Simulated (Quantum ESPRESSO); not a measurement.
# Structure of SrFeO₃

SrFeO₃, tetragonal, space group P4/mmm (No. 123), a = 3.797 Å and c = 3.731 Å. Cell and atoms were relaxed with PBEsol with D3(BJ) dispersion in Quantum ESPRESSO.

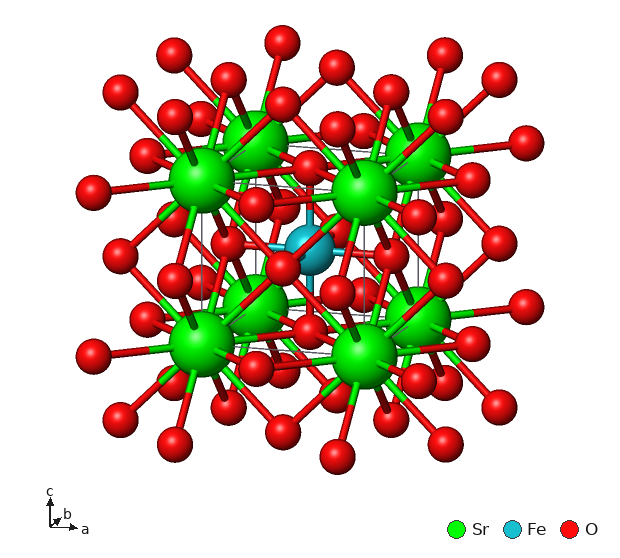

Thin lines mark the conventional cell. Atoms beyond the cell are drawn where they complete the neighbours of those inside.

**How many O atoms surround each Sr, and how are they arranged?** Twelve O, at the corners of a cuboctahedron, 2.66–2.69 Å away.

**By how many O atoms is Fe surrounded, and in which shape?** Six O, at the corners of an octahedron, 1.87–1.90 Å away.

Whether SrFeO₃ takes this structure at room conditions isn't tested here.

Run time: 6.1 min on 8 MPI ranks of Arm Neoverse V1, shared host (Quantum ESPRESSO's pw.x, cell relaxation, PBEsol+D3(BJ), spin-polarised, SrFeO3, 10 atoms, k-mesh 4×6×6, cutoff 612.3 eV).

[This study's Quantum ESPRESSO runs used version 7.5.]
